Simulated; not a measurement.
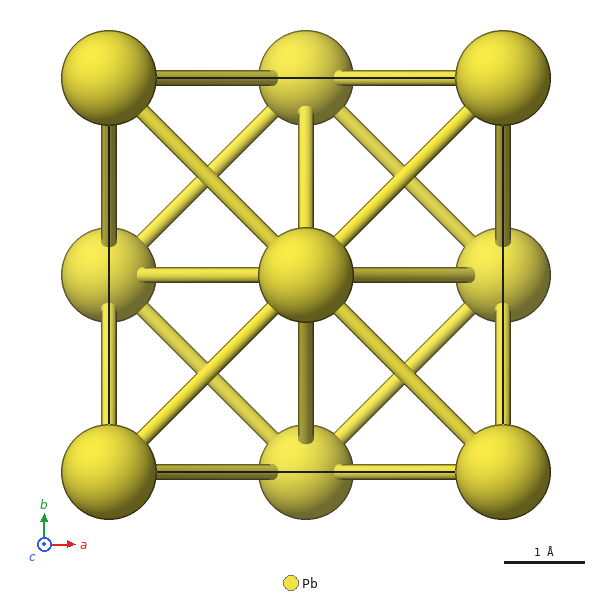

The figure gives a ball-and-stick picture of the atoms, viewed along the c axis. The wireframe shows the conventional unit cell.

The cell measures a = 4.927 Å, b = 4.927 Å, c = 4.927 Å, α = 90.00°, β = 90.00°, γ = 90.00°.

The composition is Pb.

Give the crystal system and centring.

Face-centred cubic.

Describe the connectivity.

The bonds build a three-dimensional framework.

Provenance: a structure as deposited in the Crystallography Open Database. Earlier steps of the study may have refined or changed the cell and positions. It was run through an electronic-structure code as a DFT input.
